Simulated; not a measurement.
# BFH₄OSSi: single points with varied inputs, part 2 of 2

Gaussian basis; the settings change from run to run.

### 8 CAM-B3LYP/aug-cc-pVDZ

This run has atoms shaken by 0.15 Å, D3(BJ) dispersion.

in.yaml reads:

```yaml
crystal:
  periodic: [false, false, false]
  atoms:
    - {symbol: F, position_ang: [1.704697, -1.394476, -1.143751]}
    - {symbol: B, position_ang: [0.960756, -0.466167, -0.143554]}
    - {symbol: S, position_ang: [2.033828, 0.428624, 0.754981]}
    - {symbol: O, position_ang: [-0.427516, -0.641499, -0.701679]}
    - {symbol: Si, position_ang: [-1.580936, 0.359895, 0.100740]}
    - {symbol: H, position_ang: [2.948111, -0.425021, 0.770013]}
    - {symbol: H, position_ang: [-2.154382, 1.136046, -1.211983]}
    - {symbol: H, position_ang: [-2.355486, -0.150412, 0.592731]}
    - {symbol: H, position_ang: [-0.970138, 1.590625, 1.143287]}
basis:
  gaussian: {orbitals: aug-cc-pVDZ}
hamiltonian: {xc: {name: CAM-B3LYP}, dispersion: d3bj}
output: {forces: true}
```

Started as:

```sh
$ dft run in.yaml --threads 4 --pin off --events-out ev --progress --plain --max-ram 10444MiB
```

Output:

```text
Functional definition: CAM-B3LYP
  name "CAM-B3LYP"
  cite "Yanai, Tew & Handy, Chem. Phys. Lett. 393, 51 (2004) doi:10.1016/j.cplett.2004.06.011"
  cite "Iikura, Tsuneda, Yanai & Hirao, J. Chem. Phys. 115, 3540 (2001) doi:10.1063/1.1383587"
  cite "Becke, Phys. Rev. A 38, 3098 (1988) doi:10.1103/PhysRevA.38.3098"
  cite "Lee, Yang & Parr, Phys. Rev. B 37, 785 (1988) doi:10.1103/PhysRevB.37.785"
  cite "Vosko, Wilk & Nusair, Can. J. Phys. 58, 1200 (1980) doi:10.1139/p80-159"
  parameter alpha = 0.19
  parameter beta = 0.46
  parameter omega = 0.33/bohr
  parameter ac = 0.81
  # Exact exchange under (alpha + beta erf(omega r))/r, Becke's under what is left of 1/r.
  exchange = (1 - alpha - beta)*b88_x + beta*b88_x_sr(omega) + alpha*exact_x + beta*exact_x_lr(omega)
  correlation = (1 - ac)*vwn5_c + ac*lyp_c
1550 factors; integrals over basis functions are off by at most 1.1e-3 eV
626 factors; integrals over basis functions are off by at most 1.5e-5 eV
mean field evaluation 1: about -24210.2273 eV, gradient 5.6e1 eV
mean field evaluation 2: about -24200.4435 eV, gradient 9.4e1 eV
mean field evaluation 4: about -24215.9714 eV, gradient 4.5e0 eV
mean field evaluation 8: about -24216.0585 eV, gradient 1.7e-1 eV
mean field evaluation 16: about -24216.0586 eV, gradient 6.9e-5 eV
mean field -24216.05856342 eV, -889.9237379718 hartree, gradient 6.9e-5 eV, S^2 0.000000; 0 other end points of the search recorded, 0 dependent functions left out
the calculation of the forces begins
reference -24216.05873585 eV, -889.9237443084 hartree; 28, 28 occupied and 131, 131 virtual orbitals, 1550 factors
Total energy: -24216.22677278 eV, -889.9299195515 hartree
Atom 0 at     1.704697    -1.394476    -1.143751 Å, force    -1.111843     1.697131     2.704614 eV/Å
Atom 1 at     0.960756    -0.466167    -0.143554 Å, force    -3.445475    -6.041469    -8.490681 eV/Å
Atom 2 at     2.033828     0.428624     0.754981 Å, force    -0.861459     4.983126     3.116798 eV/Å
Atom 3 at    -0.427516    -0.641499    -0.701679 Å, force     3.431633     1.840258     3.993571 eV/Å
Atom 4 at    -1.580936     0.359895     0.100740 Å, force    15.632382    13.718890   -11.609181 eV/Å
Atom 5 at     2.948111    -0.425021     0.770013 Å, force     2.511920    -2.424464    -0.363241 eV/Å
Atom 6 at    -2.154382     1.136046    -1.211983 Å, force     0.437226    -0.673941     1.672035 eV/Å
Atom 7 at    -2.355486    -0.150412     0.592731 Å, force   -16.025808   -11.106496    10.480381 eV/Å
Atom 8 at    -0.970138     1.590625     1.143287 Å, force    -0.568575    -1.993034    -1.504295 eV/Å
Dipole moment:    -0.060770     0.211728     0.624919 e Å
```

It took 7 s on 4 threads of Arm Neoverse N1, shared host; peak memory 0.58 GiB.

Largest force 23.819 eV/Å, dipole 3.18 D.

### 9 B3LYP5/x2c-TZVPPall

Set apart from the defaults: a point charge of -1.00 e beside it.

in.yaml reads:

```yaml
crystal:
  periodic: [false, false, false]
  atoms:
    - {symbol: F, position_ang: [1.663042, -1.632290, -0.947200]}
    - {symbol: B, position_ang: [1.008409, -0.674579, -0.300729]}
    - {symbol: S, position_ang: [1.904847, 0.386341, 0.874002]}
    - {symbol: O, position_ang: [-0.304304, -0.523845, -0.541248]}
    - {symbol: Si, position_ang: [-1.546728, 0.448306, -0.048191]}
    - {symbol: H, position_ang: [3.089570, -0.215125, 0.685898]}
    - {symbol: H, position_ang: [-2.066098, 1.162318, -1.237250]}
    - {symbol: H, position_ang: [-2.597731, -0.417749, 0.533655]}
    - {symbol: H, position_ang: [-1.062507, 1.420322, 0.964062]}
basis:
  gaussian: {orbitals: x2c-TZVPPall, point_charges: [{charge: -1.00, position_ang: [7.303, 0.850, 0.275]}]}
hamiltonian: {xc: {name: B3LYP5}}
output: {forces: true}
```

Same command.

Output:

```text
Functional definition: B3LYP5
  name "B3LYP5"
  cite "Stephens, Devlin, Chabalowski & Frisch, J. Phys. Chem. 98, 11623 (1994) doi:10.1021/j100096a001"
  cite "Becke, Phys. Rev. A 38, 3098 (1988) doi:10.1103/PhysRevA.38.3098"
  cite "Lee, Yang & Parr, Phys. Rev. B 37, 785 (1988) doi:10.1103/PhysRevB.37.785"
  cite "Vosko, Wilk & Nusair, Can. J. Phys. 58, 1200 (1980) doi:10.1139/p80-159"
  parameter a0 = 0.2
  parameter ax = 0.72
  parameter ac = 0.81
  exchange = (1 - a0 - ax)*slater_x + ax*b88_x + a0*exact_x
  correlation = (1 - ac)*vwn5_c + ac*lyp_c
1319 factors; their error is unknown
mean field evaluation 1: about -24266.1073 eV, gradient 6.2e1 eV
mean field evaluation 2: about -24252.7766 eV, gradient 1.1e2 eV
mean field evaluation 4: about -24271.9726 eV, gradient 6.2e0 eV
mean field evaluation 8: about -24272.0215 eV, gradient 3.2e-1 eV
mean field evaluation 16: about -24272.0608 eV, gradient 1.6e-4 eV
mean field -24272.06084435 eV, -891.9817838360 hartree, gradient 3.9e-5 eV, S^2 0.000000; 0 other end points of the search recorded, 0 dependent functions left out
the calculation of the forces begins
reference -24272.06111495 eV, -891.9817937803 hartree; 28, 28 occupied and 205, 205 virtual orbitals, 1319 factors
Total energy: -24272.06111495 eV, -891.9817937803 hartree
Relativity: scalar
Atom 0 at     1.663042    -1.632290    -0.947200 Å, force    -0.002894    -0.244692    -0.187135 eV/Å
Atom 1 at     1.008409    -0.674579    -0.300729 Å, force     0.514734     0.202246     0.302687 eV/Å
Atom 2 at     1.904847     0.386341     0.874002 Å, force     0.020191    -0.055342     0.006817 eV/Å
Atom 3 at    -0.304304    -0.523845    -0.541248 Å, force    -0.644326     0.051006    -0.120993 eV/Å
Atom 4 at    -1.546728     0.448306    -0.048191 Å, force     0.183006    -0.006406     0.001757 eV/Å
Atom 5 at     3.089570    -0.215125     0.685898 Å, force     0.134762     0.094235     0.011754 eV/Å
Atom 6 at    -2.066098     1.162318    -1.237250 Å, force    -0.027817    -0.032237     0.073339 eV/Å
Atom 7 at    -2.597731    -0.417749     0.533655 Å, force     0.004895     0.060539    -0.033756 eV/Å
Atom 8 at    -1.062507     1.420322     0.964062 Å, force    -0.117372    -0.050132    -0.070302 eV/Å
Dipole moment:     0.122851     0.174250     0.125904 e Å
```

Wall time 7 s (4 threads of Arm Neoverse N1, shared host); peak memory 0.65 GiB.

Largest force 0.658 eV/Å, dipole 1.19 D.

### 10 PBEsol/def2-mTZVPP

This run has multiplicity 3, D3(BJ) dispersion.

in.yaml, as its differences from that of step 9:

```diff
@@ -13,4 +13,4 @@
 basis:
-  gaussian: {orbitals: x2c-TZVPPall, point_charges: [{charge: -1.00, position_ang: [7.303, 0.850, 0.275]}]}
-hamiltonian: {xc: {name: B3LYP5}}
-output: {forces: true}
+  gaussian: {orbitals: def2-mTZVPP}
+magnetization: {spin_polarized: true, initial_magnetization: 2}
+hamiltonian: {xc: {name: PBEsol}, dispersion: d3bj}
```

The command is unchanged.

Output:

```text
Functional definition: PBEsol
  name "PBEsol"
  cite "Perdew et al., Phys. Rev. Lett. 100, 136406 (2008) doi:10.1103/PhysRevLett.100.136406"
  cite "Perdew, Burke & Ernzerhof, Phys. Rev. Lett. 77, 3865 (1996) doi:10.1103/PhysRevLett.77.3865"
  parent pbesol
  exchange = pbesol_x
  correlation = pbesol_c
1201 factors; their error is unknown
mean field evaluation 1: about -24144.3031 eV, gradient 5.1e1 eV
mean field evaluation 2: about -24004.3371 eV, gradient 1.6e2 eV
mean field evaluation 4: about -24138.6545 eV, gradient 4.3e1 eV
mean field evaluation 8: about -24153.2683 eV, gradient 1.2e1 eV
mean field evaluation 16: about -24154.5803 eV, gradient 1.4e-1 eV
mean field evaluation 32: about -24154.5584 eV, gradient 1.7e-4 eV
mean field evaluation 64: about -24154.5575 eV, gradient 3.1e-2 eV
mean field evaluation 96: about -24151.5074 eV, gradient 3.4e0 eV
mean field -24154.55844521 eV, -887.6636503138 hartree, gradient 6.8e-6 eV, S^2 2.003089; 10 other end points of the search recorded, 0 dependent functions left out
reference -24154.55849807 eV, -887.6636522565 hartree; 29, 27 occupied and 112, 114 virtual orbitals, 1201 factors
Total energy: -24154.64071910 eV, -887.6666738234 hartree
```

Wall time 22 s (4 threads of Arm Neoverse N1, shared host); peak memory 0.4 GiB.

⟨S²⟩ 2.003.

### 11 All runs side by side

| level | charge | multiplicity | geometry | functions | energy (eV) | time |
| --- | --- | --- | --- | --- | --- | --- |
| SVWN5/def2-TZVPD | 0 | 1 | relaxed, point charge | 242 | -24117.868 | 23 s |
| r2SCAN50/cc-pVDZ | 0 | 3 | relaxed | 98 | -24211.040 | 19 s |
| r2SCAN0/def2-TZVPP | 0 | 1 | shaken | 233 | -24216.572 | 10 s |
| HSE06/cc-pVTZ-DK | 0 | 1 | shaken | 214 | -24252.986 | 4 s |
| r2SCAN0/pcseg-2 | 0 | 1 | relaxed | 214 | -24266.692 | 6 s |
| wB97X/def2-TZVP | 1 | 2 | shaken | 191 | -24212.604 | 38 s |
| CAM-B3LYP/aug-cc-pVDZ | 0 | 1 | shaken | 159 | -24216.227 | 7 s |
| B3LYP5/x2c-TZVPPall | 0 | 1 | relaxed, point charge | 233 | -24272.061 | 7 s |
| PBEsol/def2-mTZVPP | 0 | 3 | relaxed | 141 | -24154.641 | 22 s |

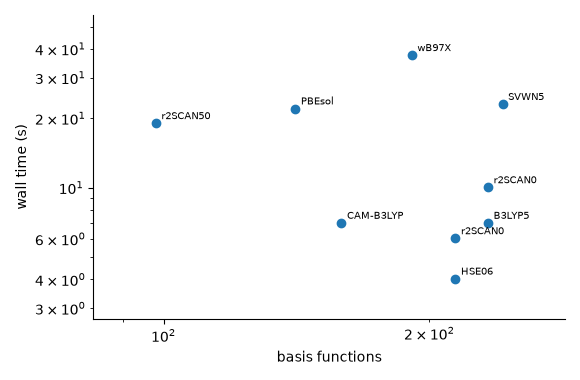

Wall time against the number of basis functions (shared host).

### 12 Results

What follows sums up all 2 parts.

```
quantity                  value
    runs                      9
quickest  HSE06/cc-pVTZ-DK, 4 s
 slowest  wB97X/def2-TZVP, 38 s
```

**Reading.** The runs differ in state or geometry as well as level, so their energies can't be set against each other. wB97X/def2-TZVP took 9 times as long as HSE06/cc-pVTZ-DK. The jobs differ in tasks and options as well as level. At the PBE0-D4/def2-TZVP geometry and in the same state, runs without warnings or point charges leave forces up to 0.31 eV/Å (r2SCAN0/pcseg-2), against 23.8 eV/Å where the atoms were moved.
